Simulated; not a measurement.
Run report: GaSb, single-point calculation

- system: GaSb (F-43m, 2 atoms in the cell)
- method: DFT, r2SCAN, plane waves, PAW, no spin polarisation

The structure derives from an entry of the Crystallography Open Database. The geometry comes from this level: r2SCAN. It belongs to a series of runs on one base structure; here: drawn settings. Figures and captions count atoms from 1; the log counts them from 0 in places.

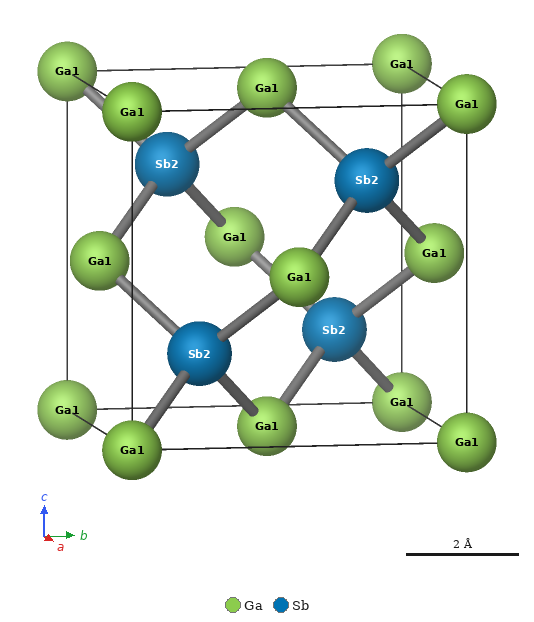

*The structure as given in the input (ball-and-stick view of the cell 4 times as large as that of the calculation, set on its symmetry axes, seen slightly off an axis; atoms are numbered from 1 in the order of the input). An atom can appear more than once, as a periodic image.*

Input file
```yaml
crystal:
  lattice:
    - [0.0, 3.0658848223, 3.0658848223]
    - [3.0658848223, 0.0, 3.0658848223]
    - [3.0658848223, 3.0658848223, 0.0]
  atoms:
    - { symbol: Ga, position: [0.0, 0.0, 0.0] }
    - { symbol: Sb, position: [0.25, 0.25, 0.25] }
kpoints:
  mp_grid: { grid: [6, 6, 6] }
hamiltonian:
  xc: r2scan
scf:
  occupations: { method: fermi_dirac, width: 0.02 }
output:
  optics:
    e_range: [0, 30]
    de: 0.2
    sigma: 0.4
    scissors: 0
    scheme: fermi_dirac
    drude_damping: 0.2
    bands: auto
    kdotp_interpolation: "off"
  write_density: true
  write_potential: true
  elf: true
  volumetric_format: npy
```

Machine: 4 threads of Arm Neoverse V2, 24 GiB of memory available, shared host.

Launch command:
```bash
dft run input.yaml --threads 4 --pin off --max-ram 3686MiB --backend cpu --events-out ev --progress --plain --runs-dir out
```

Log
```
Engine: dft, aarch64-unknown-linux-gnu
Pseudopotentials: kind: paw
Pseudopotential: Ga, paw, valence charge 13, recommended cutoff 500 eV (meta_gga), Ga.paw
Pseudopotential: Sb, paw, valence charge 15, recommended cutoff 500 eV (meta_gga), Sb.paw
Functional definition: r2SCAN
  parameter k0 = 0.174
  parameter k1 = 0.065
  parameter a1 = 4.9479
  exchange = r2scan_x(k0 = k0, k1 = k1, a1 = a1)
  correlation = r2scan_c
Crystal: 2 atoms, lattice volume = 57.636 Å³
Basis set: ecut = 500 eV, 1459 PW (Γ), exchange–correlation on 128×128×128 points (64 copies of the dense FFT grid, shifted against one another)
Bands: 18, of which v1, the nominal top of the filled ones, is band 14 counted from 1 (13 counted from 0)
Symmetry: 24 space group operations
Space group: F-43m (ITA 216), of the structure as read, at distance tolerance 3.9e-5 Å
k-points: 16 of 216 (time reversal used)
Non-local potential: Ga, projectors of the file, l = 0: 2, l = 1: 2, l = 2: 3, l = 3: 1
Non-local potential: Sb, projectors of the file, l = 0: 2, l = 1: 2, l = 2: 2, l = 3: 2
PAW form: soft (Blöchl's): semilocal exchange-correlation on the pseudo side does not see the compensation charge
PAW frozen core: Ga, regenerated for the run's functional (the file was generated under x = pbe(κ = 0.804, μ = 0.2195149727645171), c = pbe(β = 0.06672455060314922))
PAW frozen core: Sb, regenerated for the run's functional (the file was generated under x = pbe(κ = 0.804, μ = 0.2195149727645171), c = pbe(β = 0.06672455060314922))
PAW one-centre angular grid: Ga, 590 points (default); XC on 160 Gauss nodes
PAW one-centre angular grid: Sb, 590 points (default); XC on 160 Gauss nodes
Initial density: superposition of atomic densities (neutral atoms: chi_scale 0, normalization atom), corrected by the library's trained network
Initial wavefunctions: pseudopotential atomic-orbital guess
Functional: x = r2scan, c = r2scan; τ floored in thin density (d = 2e-4 eV/Å³)
SCF iter   1: F=—  HF=-10289.830428 eV  |F-HF|=—  |Δ(HF+E_count)|=         —  Δρ=7.81e-3  dr2=1.41e-2  dr2_τ=3.24e-3  ethr=1.77e-3  ⟨swp⟩=6.1  Hψ=1523  notcnv=0
preconditioner: auto → none  [insulator: Δε(μ)=0.341 eV  Ē_g=15.354 eV  σ=0.020 eV  W_gap=1.00  n_scr=14 (ndim 8)  ℏωp=20.8 eV  f_vac=0.096  D(μ)=0.00/eV (n_scr^D=0)  ε∞_Penn≈2.8]
SCF iter   2: F=—  HF=-10289.839337 eV  |F-HF|=—  |Δ(HF+E_count)|=   8.91e-3  Δρ=2.12e-3  dr2=1.95e-3  dr2_τ=3.71e-5  ethr=5.04e-5  ⟨swp⟩=3.0  Hψ=674  notcnv=0
SCF iter   3: F=—  HF=-10289.838853 eV  |F-HF|=—  |Δ(HF+E_count)|=   4.84e-4  Δρ=1.70e-3  dr2=5.32e-4  dr2_τ=8.11e-6  ethr=6.96e-6  ⟨swp⟩=2.0  Hψ=496  notcnv=0
SCF iter   4: F=—  HF=-10289.839088 eV  |F-HF|=—  |Δ(HF+E_count)|=   2.35e-4  Δρ=3.32e-4  dr2=2.26e-5  dr2_τ=6.26e-7  ethr=1.90e-6  ⟨swp⟩=2.6  Hψ=354  notcnv=0
SCF iter   5: F=—  HF=-10289.839089 eV  |F-HF|=—  |Δ(HF+E_count)|=   1.57e-6  Δρ=3.45e-5  dr2=6.70e-7  dr2_τ=9.23e-9  ethr=8.06e-8  ⟨swp⟩=3.0  Hψ=517  notcnv=0
SCF iter   6: F=—  HF=-10289.839087 eV  |F-HF|=—  |Δ(HF+E_count)|=   2.04e-6  Δρ=7.84e-6  dr2=2.15e-8  dr2_τ=5.75e-10  ethr=2.39e-9  ⟨swp⟩=2.7  Hψ=487  notcnv=0
SCF iter   7: F=—  HF=-10289.839087 eV  |F-HF|=—  |Δ(HF+E_count)|=   1.16e-8  Δρ=1.96e-6  dr2=1.30e-9  dr2_τ=3.98e-11  ethr=7.68e-11  ⟨swp⟩=2.1  Hψ=516  notcnv=0
SCF iter   8: F=—  HF=-10289.839087 eV  |F-HF|=—  |Δ(HF+E_count)|=   1.88e-9  Δρ=1.40e-7  dr2=1.79e-11  dr2_τ=1.02e-13  ethr=4.64e-12  ⟨swp⟩=3.0  Hψ=443  notcnv=0
SCF iter   9: F=-10289.839087 eV  HF=-10289.839087 eV  |F-HF|=1.82e-12  |Δ(HF+E_count)|=  3.64e-12  Δρ=2.87e-8  dr2=3.06e-13  dr2_τ=7.32e-15  ethr=1.00e-12  ⟨swp⟩=3.1  Hψ=711  notcnv=0
SCF 1 converged in 9 iterations: F = -10289.839087 eV  dr2 = 3.06e-13
  greatest PAW one-centre occupation: 0.993 electrons in one spin orbital (limit 2), on the Ga atom at site 0 (counted from 0), in its partial waves of l = 2
NSCF: frozen V_eff on 16 k-points
NSCF: frozen V_eff on 1 k-points
NSCF: frozen V_eff on 1 k-points
SCF converged after 9 iterations
Free energy (F): -10289.839087 eV
Harris-Foulkes:  -10289.839087 eV  (|F-HF|=1.82e-12)
Internal energy: -10289.839087 eV  (E = F + TS)
E sigma→0 (E₀):  -10289.839087 eV
Entropy (-TS):   -0.000000 eV (-0.000 meV/atom)
Fermi energy:    7.655326 eV
--- Per-component energies (eV) ---
  E_band       = -281.530876
  E_kinetic    = 321.435702
  E_local      = -3926.246901  (includes V_loc(G=0)·N_el)
  E_nonlocal   = 790.375870
  E_hartree    = 1808.978011
  E_xc         = -189.200733
  E_vxc        = -161.579504  (∫ρ·V_xc dr)
  E_paw        = -6606.715223  (= ΣΔE_a)
  E_vpaw       = -933.523013  (= ΣTr[D̂ρ^β])
  E_aug_tail   = -0.000046  (compensation charges beyond the density's cutoff)
  E_vtau       = 10.050971  (kinetic-family band-sum trace: ∫τ·v_τ [+ j·A + Jᵃ·Aᵃ] dr)
  E_ewald      = -2488.318735
  E_core_change = -0.147033  (= ΣΔE_core)
  E_smearing   = -0.000000  (= −TS)
  E_closure    = 0.000000  (closes the sum)
  Σ components = -10289.839087   (vs F -10289.839087, Δ=0.00e0)
--- Band table (eV; the first three rows and the last of 16) ---
  k-point 0: bands = ["-22.0379", "-22.0379", "-22.0379", "-22.0134", "-22.0134", "-8.0370", "-8.0370", "-8.0370", "-7.9818", "-7.9818", "-4.4388", "7.4373", "7.4373", "7.4373", "7.8514", "10.4295", "10.4295", "10.4295"]
  k-point 1: bands = ["-22.0377", "-22.0371", "-22.0371", "-22.0132", "-22.0132", "-8.0447", "-8.0337", "-8.0337", "-7.9822", "-7.9822", "-4.1433", "4.7447", "7.0219", "7.0219", "8.7288", "10.9950", "10.9950", "11.7374"]
  k-point 2: bands = ["-22.0373", "-22.0355", "-22.0355", "-22.0127", "-22.0127", "-8.0596", "-8.0275", "-8.0275", "-7.9823", "-7.9823", "-3.3553", "2.1506", "6.4556", "6.4556", "8.3090", "11.4763", "11.4763", "14.3334"]
  k-point 15: bands = ["-22.0388", "-22.0335", "-22.0312", "-22.0144", "-22.0108", "-8.0809", "-8.0150", "-8.0115", "-7.9902", "-7.9810", "-1.8271", "0.5415", "4.1632", "4.3418", "10.2712", "10.5590", "13.9322", "13.9918"]
```

File rho_z.tsv
```
# z_ang	rho[e/angstrom^3]
# format = dft-planar-average/11
# lattice	0.000000000	3.065884822	3.065884822
# lattice	3.065884822	0.000000000	3.065884822
# lattice	3.065884822	3.065884822	0.000000000
# sites	2
# site	31	0.000000000	0.000000000	0.000000000
# site	51	1.532942411	1.532942411	1.532942411
0.000000	1.207248e0
0.135494	1.128655e0
0.270988	9.157799e-1
0.406483	7.334017e-1
0.541977	6.765144e-1
0.677471	7.387418e-1
0.812965	8.593861e-1
0.948460	9.646713e-1
1.083954	9.940625e-1
1.219448	9.227346e-1
1.354942	7.708059e-1
1.490437	5.875441e-1
1.625931	4.210784e-1
1.761425	2.968152e-1
1.896919	2.156240e-1
2.032414	1.656760e-1
2.167908	1.343044e-1
2.303402	1.132013e-1
2.438896	9.844784e-2
2.574391	8.837503e-2
2.709885	8.221615e-2
2.845379	7.963403e-2
2.980873	8.060081e-2
3.116368	8.572194e-2
3.251862	9.623257e-2
3.387356	1.143415e-1
3.522850	1.446295e-1
3.658345	1.987135e-1
3.793839	3.026364e-1
3.929333	4.922424e-1
4.064827	7.732872e-1
4.200322	1.062384e0
```

File v_z.tsv
```
# z_ang	v_es[eV]	v_tot[eV]
# format = dft-planar-average/11
# xc	r2scan
# density_cutoff_ev	2000
# datasets	Ga=:simpson_from_first_knot:soft:shift=0	Sb=:simpson_from_first_knot:soft:shift=0
# lattice	0.000000000	3.065884822	3.065884822
# lattice	3.065884822	0.000000000	3.065884822
# lattice	3.065884822	3.065884822	0.000000000
# sites	2
# site	31	0.000000000	0.000000000	0.000000000
# site	51	1.532942411	1.532942411	1.532942411
0.000000	2.378700e0	-8.644028e0
0.135494	1.541210e0	-9.855590e0
0.270988	8.504696e-1	-1.083787e1
0.406483	3.834227e-1	-1.152981e1
0.541977	1.770064e-1	-1.188734e1
0.677471	2.393167e-1	-1.191131e1
0.812965	5.553316e-1	-1.158893e1
0.948460	1.068036e0	-1.093857e1
1.083954	1.669049e0	-1.007985e1
1.219448	2.248257e0	-9.146231e0
1.354942	2.793358e0	-8.172376e0
1.490437	3.377977e0	-7.074077e0
1.625931	4.052964e0	-5.783607e0
1.761425	4.843577e0	-4.342241e0
1.896919	5.754868e0	-2.831900e0
2.032414	6.755026e0	-1.315123e0
2.167908	7.764114e0	1.356499e-1
2.303402	8.664735e0	1.411080e0
2.438896	9.350208e0	2.383819e0
2.574391	9.781535e0	3.008647e0
2.709885	9.990669e0	3.325938e0
2.845379	1.001348e1	3.375734e0
2.980873	9.859353e0	3.216509e0
3.116368	9.511814e0	2.834700e0
3.251862	8.927265e0	2.082089e0
3.387356	8.139241e0	9.338395e-1
3.522850	7.265729e0	-4.484289e-1
3.658345	6.409663e0	-1.895648e0
3.793839	5.610267e0	-3.316058e0
3.929333	4.854231e0	-4.671471e0
4.064827	4.087466e0	-5.978324e0
4.200322	3.256682e0	-7.307249e0
```

File optics_head.txt
```
# E[eV]	eps2_xx	eps2_yy	eps2_zz	eps2_xy	eps2_xz	eps2_yz	eps1_xx	eps1_yy	eps1_zz	eps1_xy	eps1_xz	eps1_yz	loss_summed_bands_xx	loss_summed_bands_yy	loss_summed_bands_zz	eps1_completed_xx	eps1_completed_yy	eps1_completed_zz	eps2_completed_xx	eps2_completed_yy	eps2_completed_zz	loss_completed_xx	loss_co
# format = dft-optics/6
# eps_inf(xx yy zz) = 44.174918 44.174918 44.174918
# eps_inf_bands = all
# eps_inf_summed_bands(xx yy zz) = 44.152813 44.152813 44.152813
# eps_inf_completed(xx yy zz) = 44.174918 44.174918 44.174918
# k_sum = mesh_points (output.optics.kdotp_interpolation: off)
# eps_inf_relative_error = 0.8538
# f_sum_n_eff(xx yy zz) = 24.005429 24.005429 24.005429 of n_electrons = 28.000000
# f_sum_n_eff_momentum_only(xx yy zz) = 10.659549 10.659549 10.659549
# loss_f_sum_n_eff(xx yy zz) = 24.005429 24.005429 24.005429
# perfect_screening_sum(xx yy zz) = 0.977351 0.977351 0.977351
# perfect_screening_sum_on_rows(xx yy zz) = 0.977353 0.977353 0.977353
# the maxima of the summed bands' own loss function (the loss_summed_bands columns) are measured between the rows too: peak_sampling_summed_bands says what part of their heights the rows count for, and missed_extrema_summed_bands lists those of which they count for under four fifths, the half width
# peak_sampling_summed_bands_xx(least_part_sampled least_sampled_at_ev n_extrema n_missed) = 9.940411e-1 15.682269153498584 3 0
# peak_sampling_summed_bands_yy(least_part_sampled least_sampled_at_ev n_extrema n_missed) = 9.940411e-1 15.68226915349858 3 0
# peak_sampling_summed_bands_zz(least_part_sampled least_sampled_at_ev n_extrema n_missed) = 9.940411e-1 15.682269153498472 3 0
# peak_sampling_completed and missed_extrema_completed say the same of the loss function that is bounded in the bands left out (the loss_completed columns), of its maxima between two points that are bounded alone
# peak_sampling_completed_xx(least_part_sampled least_sampled_at_ev n_extrema n_missed) = 9.980184e-1 26.92196415971871 3 0
# peak_sampling_completed_yy(least_part_sampled least_sampled_at_ev n_extrema n_missed) = 9.980184e-1 26.921964159718478 3 0
# peak_sampling_completed_zz(least_part_sampled least_sampled_at_ev n_extrema n_missed) = 9.980184e-1 26.921964159718097 3 0
# n_bands = 73
# n_bands_set_by = photon_energy
# the loss_summed_bands columns' heights are not shown to be converged in n_bands (drawn for output.optics.bands)
# valid_up_to_ev = 45.674643
# least_direct_gap_ev = 4.140930e-1 at k(fractional) = 0.000000 0.000000 0.000000, k_point = 0, channel = 0, bands = 13 14 (counted from 0)
# evaluated_top_ev = 91.400000
# all_electron_strengths = true
# band_completion = completed
# the eps1, eps2 and loss_summed_bands columns, and eps_inf_summed_bands or eps1_interband_at_0, are the summed bands' own on every row. eps_inf is eps_inf_completed where that is given along all three axes. loss_summed_bands is the loss function of that eps1 and eps2 (beside carriers the total's).
# response = whole
# tolerance = 0.01
# method = lanczos_chains
# lanczos_steps = 5
# chains_run = together
# ended_by = wanted_rows_settled
# boundable_up_to_ev = 46.874631
# wanted_up_to_ev = 34.201579
# the run works to bound the rows up to wanted_up_to_ev and no higher ones, so that a peak of the completed columns over that energy may read nan with no warning: a higher spectra_wanted_up_to under output.optics.bands (a deck at auto types it in the place of auto) has the run work for it too
# bound_at_0(xx yy zz) = bounded bounded bounded
# rows_by_bound_xx(bounded bounds_too_wide limited_by_band_error limited_by_mesh_spread above_boundable_range not_finite) = 151 0 0 0 0 0
# rows_by_bound_yy(bounded bounds_too_wide limited_by_band_error limited_by_mesh_spread above_boundable_range not_finite) = 151 0 0 0 0 0
# rows_by_bound_zz(bounded bounds_too_wide limited_by_band_error limited_by_mesh_spread above_boundable_range not_finite) = 151 0 0 0 0 0
# bounded_ranges_ev_xx = 0.000000-30.000000
# bounded_ranges_ev_yy = 0.000000-30.000000
# bounded_ranges_ev_zz = 0.000000-30.000000
```

Key numbers

| quantity | value |
| --- | --- |
| outcome | converged |
| space group (tolerance 0.01 Å) | F-43m (216) |
| electrons treated | 28 |
| free energy | −10289.8391 eV |
| Fermi energy | 7.655 eV |
| band gap | 0.41 eV |
| wall time | 7.1 s (CPU time 25 s) |
| peak memory | 0.54 GiB |

Notes

Settings chosen away from the usual ones: drawn settings.
